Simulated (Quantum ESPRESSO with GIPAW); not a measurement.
# Parts of the ¹⁷O shielding in ScHO₂

ScHO₂ in the orthorhombic space group Cmc2₁. Shieldings were computed by the GIPAW method with PBEsol in Quantum ESPRESSO, after the atoms had been relaxed in the given cell. The method adds up four parts: the currents of the core electrons, of the valence electrons as smooth waves, and two corrections for what these waves miss close to the nucleus, one diamagnetic and one paramagnetic.

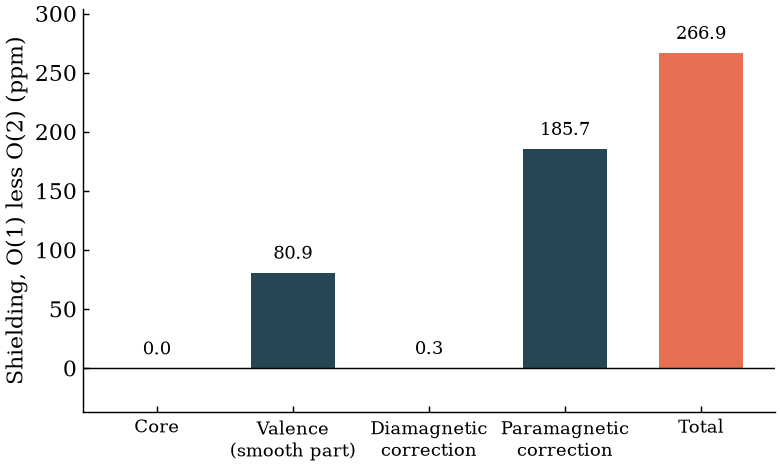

```
site                      neighbours   core  valence  diamagnetic corr. paramagnetic corr. shielding (ppm)
O(2)       four Sc at 2.08 to 2.14 Å  270.5    −64.1               17.6              −426.4           −202.4
O(1)  the oxygen of a hydroxyl group  270.5     16.8               17.9              −240.6             64.5
```

O(1) is shielded by 266.9 ppm more than O(2). Most of this, 185.7 ppm, comes from the paramagnetic correction. The core, though it shields strongly, is taken from the free atom and drops out of the difference. Paramagnetic currents need empty states that the field can mix in, so they answer to bonding far more than diamagnetic ones do. Whether ScHO₂ takes this structure at room conditions isn't tested here.

Wall times in the study that this comes from, which may hold more runs than are used here (PBEsol, ScHO2, 8 atoms, k-mesh 6×6×5, cutoff 60 Ry), all on 4 MPI ranks of Arm Neoverse V1, shared host:

| program | run | wall time |
| --- | --- | --- |
| Quantum ESPRESSO's pw.x | SCF | 5.9 min |
| Quantum ESPRESSO's gipaw.x | NMR shieldings | 17 min |

Each time is that of one step. Some steps read the files of earlier runs, which need not all be listed here.

[This study's Quantum ESPRESSO runs used a patched development version (8.0dev).]
